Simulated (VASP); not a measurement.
# G0W0 gap of HfS2 against strain, part 2 of 5

Wanted: the deformation potential of the gap of HfS2, from G0W0. The cell is of the CdI2 type, one of the forms listed for this formula. The start is a computed cell from the Materials Project.

VASP 6.6.1, plane waves and PAW; the level of theory is named at each step.

So far. Step 2 (Relaxation): At PBE, with these data sets, the largest force is down to 0.0016 eV/Å.

## 3. Ground state

This step: PBE; plane waves and PAW (Hf_sv_GW, S_GW) (VASP 6.6.1).

The orbitals come from a self-consistent PBE run with a tight EDIFF and a narrow smearing. KPOINTS_OPT adds the bands along a path, which shows whether the mesh holds the band edges.

INCAR

```
SYSTEM = HfS2
PREC = Accurate
ENCUT = 330
EDIFF = 1E-08
NELM = 100
ISMEAR = 0
SIGMA = 0.01
LREAL = .FALSE.
ALGO = Normal
GGA = PE
NBANDS = 18
LASPH = .TRUE.
LORBIT = 11
LWAVE = .TRUE.
LCHARG = .FALSE.
KPAR = 8
```

POSCAR

```
HfS2
1.0
    3.6396641800      0.0000000000      0.0000000000
   -1.8198320900      3.1520416411      0.0000000000
    0.0000000000      0.0000000000      6.0555624700
Hf S
1 2
Direct
    0.0000000000      0.0000000000      0.0000000000
    0.3333333333      0.6666666667      0.2388795108
    0.6666666667      0.3333333333      0.7611204892
```

KPOINTS

```
Automatic mesh
0
Gamma
6 6 4
0 0 0
```

KPOINTS_OPT

```
Line mode
12
Line-mode
Reciprocal
  0.00000000   0.00000000   0.00000000 GAMMA
  0.50000000   0.00000000   0.00000000 M

  0.50000000   0.00000000   0.00000000 M
  0.33333333   0.33333333   0.00000000 K

  0.33333333   0.33333333   0.00000000 K
  0.00000000   0.00000000   0.00000000 GAMMA

  0.00000000   0.00000000   0.00000000 GAMMA
  0.00000000   0.00000000   0.50000000 A

  0.00000000   0.00000000   0.50000000 A
  0.50000000   0.00000000   0.50000000 L

  0.50000000   0.00000000   0.50000000 L
  0.33333333   0.33333333   0.50000000 H

  0.33333333   0.33333333   0.50000000 H
  0.00000000   0.00000000   0.50000000 A

  0.50000000   0.00000000   0.50000000 L
  0.50000000   0.00000000   0.00000000 M

  0.33333333   0.33333333   0.00000000 K
  0.33333333   0.33333333   0.50000000 H
```

Potentials, in the order of the species: Hf_sv_GW and S_GW (PBE family, release 64).

The run is started by

```console
$ mpirun -np 8 vasp_std
```

Log:

```text
[banner, memory and clock lines left out]
running    8 mpi-ranks, on    1 nodes
 distrk:  each k-point on    1 cores,    8 groups
 distr:  one band on    1 cores,    1 groups

 POSCAR found type information on POSCAR HfS
 POSCAR found :  2 types and       3 ions
 [... a notice as in an earlier step ...]

 LDA part: xc-table for (Slater+PW92), standard interpolation
 POSCAR, INCAR and KPOINTS ok, starting setup
 FFT: planning ... GRIDC
 FFT: planning ... GRID_SOFT
 FFT: planning ... GRID
 WAVECAR not read
 entering main loop
       N       E                     dE             d eps       ncg     rms          rms(c)
DAV:   1     0.134191200355E+03    0.13419E+03   -0.94294E+03   872   0.847E+02
DAV:   2    -0.200955212011E+02   -0.15429E+03   -0.15177E+03  1160   0.238E+02
DAV:   3    -0.283127031639E+02   -0.82172E+01   -0.82012E+01  1166   0.609E+01
DAV:   4    -0.285318260046E+02   -0.21912E+00   -0.21909E+00  1440   0.758E+00
DAV:   5    -0.285334598904E+02   -0.16339E-02   -0.16339E-02  1176   0.654E-01    0.859E+01
DAV:   6    -0.258508972426E+02    0.26826E+01   -0.70956E+00   962   0.125E+01    0.646E+01
DAV:   7    -0.259622097285E+02   -0.11131E+00   -0.41999E+00  1154   0.110E+01    0.436E+00
DAV:   8    -0.256976466199E+02    0.26456E+00   -0.12381E+00   964   0.553E+00    0.521E+00
DAV:   9    -0.256821321802E+02    0.15514E-01   -0.14088E-01  1094   0.199E+00    0.123E+01
DAV:  10    -0.256792108342E+02    0.29213E-02   -0.27898E-02  1096   0.932E-01    0.280E+00
DAV:  11    -0.256793619300E+02   -0.15110E-03   -0.13329E-03  1120   0.222E-01    0.631E-01
DAV:  12    -0.256793312028E+02    0.30727E-04   -0.30518E-04  1062   0.994E-02    0.420E-01
DAV:  13    -0.256793365456E+02   -0.53429E-05   -0.39756E-05  1174   0.356E-02    0.127E-01
DAV:  14    -0.256793376465E+02   -0.11009E-05   -0.35101E-06  1122   0.109E-02    0.188E-02
DAV:  15    -0.256793376530E+02   -0.64761E-08   -0.71847E-07  1188   0.471E-03    0.967E-03
DAV:  16    -0.256793376730E+02   -0.19967E-07   -0.90174E-08  1068   0.173E-03    0.957E-04
DAV:  17    -0.256793377028E+02   -0.29845E-07   -0.10604E-08   894   0.661E-04    0.179E-03
DAV:  18    -0.256793377117E+02   -0.88990E-08   -0.14527E-09   572   0.234E-04
   1 F= -.25679338E+02 E0= -.25679338E+02  d E =-.726159E-52
 Start KPOINTS_OPT (optional k-point list driver)
k-point batch [1-24\108]
       N       E                     dE             ncg
DAV:   1    -0.331902147694E+04   -0.15328E+05      904
DAV:   2    -0.665915768939E+04   -0.33401E+04     1132
DAV:   3    -0.681751150442E+04   -0.15835E+03     1190
DAV:   4    -0.682246827666E+04   -0.49568E+01     1334
DAV:   5    -0.682250671042E+04   -0.38434E-01     1206
DAV:   6    -0.682250746686E+04   -0.75644E-03     1404
DAV:   7    -0.682250746898E+04   -0.21165E-05     1190
DAV:   8    -0.682250746902E+04   -0.41591E-07     1290
DAV:   9    -0.682250746902E+04   -0.12496E-08      980
[...]
k-point batch [97-108\108]
       N       E                     dE             ncg
DAV:   1     0.601172571350E+04   -0.10115E+05      456
DAV:   2     0.444553392416E+04   -0.15662E+04      588
DAV:   3     0.437327408326E+04   -0.72260E+02      592
DAV:   4     0.437085160595E+04   -0.24225E+01      666
DAV:   5     0.437083431167E+04   -0.17294E-01      576
DAV:   6     0.437083394546E+04   -0.36621E-03      690
DAV:   7     0.437083394449E+04   -0.96626E-06      562
DAV:   8     0.437083394448E+04   -0.14382E-07      578
DAV:   9     0.437083394448E+04   -0.12697E-08      482
 writing wavefunctions
```

It took 19 s on 8 MPI ranks of AMD EPYC 7R43, shared host; peak memory 1.2 GiB; 2.4 min of CPU time.

From OUTCAR (step 3):

```text
The static configuration has the point symmetry D_3d.

 Found     24 irreducible k-points:

   k-points           NKPTS =     24   k-points in BZ     NKDIM =     24   number of bands    NBANDS=     18

   dimension x,y,z NGX =    24 NGY =   24 NGZ =   36
   dimension x,y,z NGXF=    48 NGYF=   48 NGZF=   72

   ENCUT  =  330.0 eV  24.25 Ry    4.92 a.u.   5.39  5.39  8.97*2*pi/ulx,y,z

   NELECT =      24.0000    total number of electrons

 E-fermi :   4.2353

 k-point     1 :       0.0000    0.0000    0.0000
  band No.  band energies     occupation
    ...
      8       1.4657      2.00000
      9       1.4657      2.00000
     10       4.1024      2.00000
     11       4.1301      2.00000
     12       4.1301      2.00000
     13       6.1767      0.00000
     14       6.1767      0.00000
     15       6.7926      0.00000
     16       9.6164      0.00000
     17       9.6343      0.00000
    ...

 k-point     2 :       0.1667   -0.0000    0.0000
  band No.  band energies     occupation
    ...
      8       1.1428      2.00000
      9       1.6165      2.00000
     10       2.5741      2.00000
     11       3.5325      2.00000
     12       4.0935      2.00000
     13       6.0675      0.00000
     14       6.9207      0.00000
     15       7.2482      0.00000
     16       9.2185      0.00000
     17       9.6309      0.00000
    ...

  Total        0.1155202      0.1155202      0.1987139      0.0000000      0.0000000      0.0000000
  in kB        2.6641622      2.6641622      4.5828029      0.0000000      0.0000000      0.0000000
  external PRESSURE =       3.3037091 kB  Pullay stress =       0.0000000 kB

  energy-cutoff  :      330.00
  volume of cell :       69.47
      direct lattice vectors                 reciprocal lattice vectors
     3.639664180  0.000000000  0.000000000     0.274750623  0.158627346  0.000000000
    -1.819832090  3.152041641  0.000000000     0.000000000  0.317254692  0.000000000
     0.000000000  0.000000000  6.055562470     0.000000000  0.000000000  0.165137426

 POSITION                                       TOTAL-FORCE (eV/Angst)
 -----------------------------------------------------------------------------------
      0.00000      0.00000      0.00000         0.000000      0.000000      0.000000
     -0.00000      2.10136      1.44655        -0.000000      0.000000      0.003637
      1.81983      1.05068      4.60901         0.000000     -0.000000     -0.003637
 -----------------------------------------------------------------------------------
    total drift:                               -0.000000     -0.000000      0.000000

  FREE ENERGIE OF THE ION-ELECTRON SYSTEM (eV)
  ---------------------------------------------------
  free  energy   TOTEN  =       -25.6793377117 eV

  energy  without entropy=      -25.6793377117  energy(sigma->0) =      -25.67933771

 total charge
# of ion       s       p       d       f       tot
--------------------------------------------------
    1        4.013   5.998   1.204   0.049  11.265
    2        1.330   2.391   0.030   0.000   3.752
    3        1.330   2.391   0.030   0.000   3.752
--------------------------------------------------
tot          6.674  10.781   1.264   0.049  18.768

[... 2 parts as in an earlier step ...]

[... 7 further parts left out ...]
```

This step gave:

* free energy (TOTEN): -25.68 eV
* Fermi energy: 4.235 eV
* pressure: 0.3304 GPa
* least gap on mesh and path: 1.141 eV
* least direct gap on mesh and path: 1.961 eV

The highest empty bands on the path are converged less tightly, to about 0.1 eV. The electronic bands at the labelled points (eV, zero at the valence-band top; v1 is the highest filled band, c1 the lowest empty one):

| point | v4 | v3 | v2 | v1 | c1 | c2 | c3 | c4 |
| --- | --- | --- | --- | --- | --- | --- | --- | --- |
| Γ | -2.69 | -0.05 | -0.02 | -0.02 | 2.02 | 2.02 | 2.64 | 5.46 |
| M | -2.40 | -2.39 | -1.77 | -1.21 | 1.29 | 4.06 | 4.10 | 6.29 |
| K | -3.42 | -2.03 | -2.03 | -1.62 | 2.65 | 3.71 | 3.71 | 5.68 |
| Γ | -2.69 | -0.05 | -0.02 | -0.02 | 2.02 | 2.02 | 2.64 | 5.46 |
| A | -2.66 | -1.63 | -0.12 | -0.12 | 1.99 | 1.99 | 2.91 | 5.80 |
| L | -2.52 | -2.28 | -1.03 | -0.90 | 1.14 | 4.05 | 4.13 | 5.83 |
| H | -3.57 | -2.04 | -1.76 | -1.76 | 2.81 | 3.40 | 3.40 | 6.21 |
| A | -2.66 | -1.63 | -0.12 | -0.12 | 1.99 | 1.99 | 2.91 | 5.80 |
| jump to L | -2.52 | -2.28 | -1.03 | -0.90 | 1.14 | 4.05 | 4.13 | 5.83 |
| M | -2.40 | -2.39 | -1.77 | -1.21 | 1.29 | 4.06 | 4.10 | 6.29 |
| jump to K | -3.42 | -2.03 | -2.03 | -1.62 | 2.65 | 3.71 | 3.71 | 5.68 |
| H | -3.57 | -2.04 | -1.76 | -1.76 | 2.81 | 3.40 | 3.40 | 6.21 |

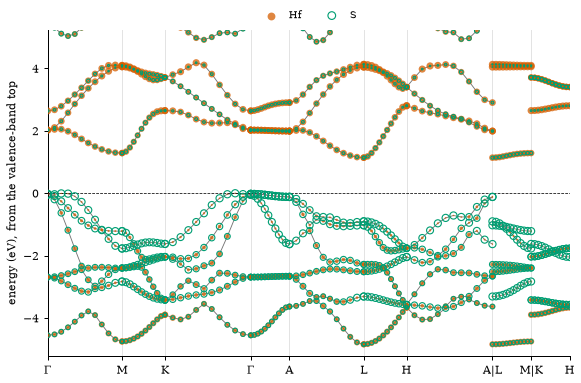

Electronic bands along the path; dots are coloured as in the legend, and their area grows with the weight.

The cell has a gap of 1.14 eV on mesh and path. Spin-orbit coupling is left out, which can shift or reorder these edges.

## 4. Empty bands

The next step needs empty bands that the ground-state run didn't converge, so the Hamiltonian is diagonalised exactly for NBANDS bands, in a single step. LOPTICS writes the k-derivatives of the orbitals (WAVEDER), which give the long-wavelength limit of the screening.

INCAR

```
SYSTEM = HfS2
PREC = Accurate
ENCUT = 330
ISMEAR = 0
SIGMA = 0.01
LREAL = .FALSE.
GGA = PE
NBANDS = 296
LASPH = .TRUE.
ALGO = Exact
NELM = 1
LWAVE = .TRUE.
LCHARG = .FALSE.
LOPTICS = .TRUE.
NEDOS = 1000
CSHIFT = 0.1
```

POSCAR is that of step 3.

KPOINTS is that of step 3.

The run is started by

```console
$ mpirun -np 8 vasp_std
```

Log:

```text
[banner, memory and clock lines left out]
running    8 mpi-ranks, on    1 nodes
 distrk:  each k-point on    8 cores,    1 groups
 distr:  one band on    1 cores,    8 groups

 POSCAR found type information on POSCAR HfS
 POSCAR found :  2 types and       3 ions
 [... a notice as in an earlier step ...]

 LDA part: xc-table for (Slater+PW92), standard interpolation
 found WAVECAR, reading the header
  number of bands has changed, file:    18 present:   296
  trying to continue reading WAVECAR, but it might fail
 POSCAR, INCAR and KPOINTS ok, starting setup
 FFT: planning ... GRIDC
 FFT: planning ... GRID_SOFT
 FFT: planning ... GRID
 reading WAVECAR
 random initialization beyond band           18
 the WAVECAR file was read successfully
 initial charge from wavefunction
 entering main loop
       N       E                     dE             d eps       ncg     rms          rms(c)
DIA:   1    -0.256793377074E+02   -0.25679E+02    0.00000E+00     0   0.000E+00
   1 F= -.25679338E+02 E0= -.25679338E+02  d E =-.277221E-34
 writing wavefunctions
 optical routines
 imaginary and real dielectric function
 recalculating local potential from charge density
 direction            1
 direction            2
 direction            3
```

Run time: 17 s. Hardware: 8 MPI ranks; peak memory 1.3 GiB; 2.2 min of CPU time.

OUTCAR, selected parts (step 4):

```text
The static configuration has the point symmetry D_3d.

 Found     24 irreducible k-points:

   k-points           NKPTS =     24   k-points in BZ     NKDIM =     24   number of bands    NBANDS=    296

   NELECT =      24.0000    total number of electrons

 E-fermi :   4.2139

 k-point     2 :       0.1667   -0.0000    0.0000
  band No.  band energies     occupation
    ...
      8       1.1428      2.00000
      9       1.6165      2.00000
     10       2.5741      2.00000
     11       3.5325      2.00000
     12       4.0935      2.00000
     13       6.0675      0.00000
     14       6.9207      0.00000
     15       7.2482      0.00000
     16       9.2184      0.00000
     17       9.6309      0.00000
    ...

  Total        0.1155531      0.1155531      0.1987486      0.0000000      0.0000000      0.0000000
  in kB        2.6649208      2.6649208      4.5836011      0.0000000      0.0000000      0.0000000
  external PRESSURE =       3.3044809 kB  Pullay stress =       0.0000000 kB

 POSITION                                       TOTAL-FORCE (eV/Angst)
 -----------------------------------------------------------------------------------
      0.00000      0.00000      0.00000        -0.000000      0.000000      0.000000
     -0.00000      2.10136      1.44655         0.000000     -0.000000      0.003631
      1.81983      1.05068      4.60901        -0.000000      0.000000     -0.003631
 -----------------------------------------------------------------------------------
    total drift:                               -0.000000     -0.000000     -0.000000

  FREE ENERGIE OF THE ION-ELECTRON SYSTEM (eV)
  ---------------------------------------------------
  free  energy   TOTEN  =       -25.6793377074 eV

  energy  without entropy=      -25.6793377074  energy(sigma->0) =      -25.67933771

 plasma frequency squared (from intraband transitions) (eV^2)
  --------------------------------------------------------------------------------------
       0.000       0.000       0.000
       0.000       0.000      -0.000
       0.000      -0.000       0.000

[... 13 parts as in an earlier step ...]
```

WAVECAR now holds 296 bands for 24 electrons. Its independent-particle dielectric tensor has xx, yy, zz = 12.1, 12.1, 7.2 on this mesh, which isn't tested for convergence in mesh or bands and lacks local fields.

(Part 2 of 5 ends here.)

[Lines on the potential files, build, host, timing and source positions are cut from VASP's logs without a mark.]

[Logs are printed without paths, hosts, clocks, repeated set-up lines and the standing remarks that a program may print on its own settings, such as how far it seeks lower states.]

[Hosts, paths, dates, database ids (printed as entryN), source tags and the programs' standing remarks are cut or masked in the printed files.]

[Pressures printed for these runs are not shown converged in the cutoff: they can be off by several GPa and have the wrong sign.]

[In band tables of VASP the shares of atoms and orbitals are scaled to a sum of 1 inside the atoms' spheres.]
